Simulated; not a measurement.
# Counting the atoms in a cell of NbH₂

NbH₂ (space group Fm3̄m, No. 225); a = 4.560 Å. The picture shows the structure after relaxing cell and atoms with PBE.

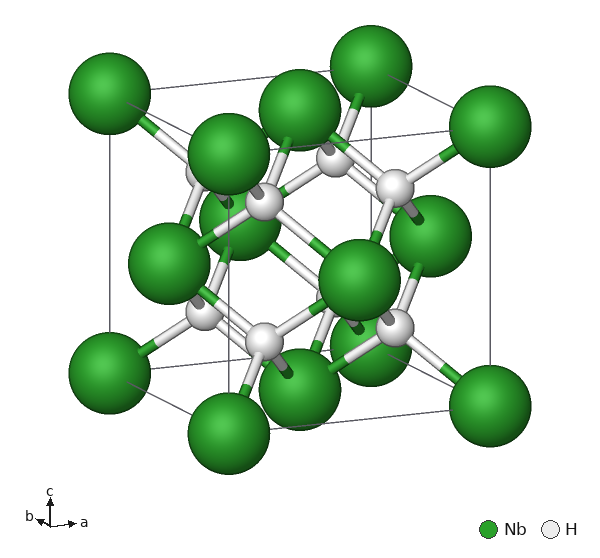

The picture shows more atoms than one cell owns: a corner is shared by eight cells, an edge by four and a face by two. That gives:

| element | place | drawn | share of each | atoms |
| --- | --- | --- | --- | --- |
| Nb | at a corner | 8 | 1/8 | 1 |
| Nb | on a face | 6 | 1/2 | 3 |
| H | inside | 8 | 1 | 8 |

So the cell holds 4 Nb and 8 H, which is four formula units of NbH₂.

Its volume is 94.83 Å³ and the atoms in it weigh 379.69 u, so the density is 379.69 × 1.6605 / 94.83 = 6.65 g/cm³.

The structure is taken as given: this run doesn't tell whether it is the form that the compound takes at room conditions.

Measured cost: 2.7 s on 1 thread of AMD EPYC 9R45 (Zen 5), shared host (cell relaxation, PBE, NbH2, 3 atoms, k-mesh 15×15×15, cutoff 420 eV).
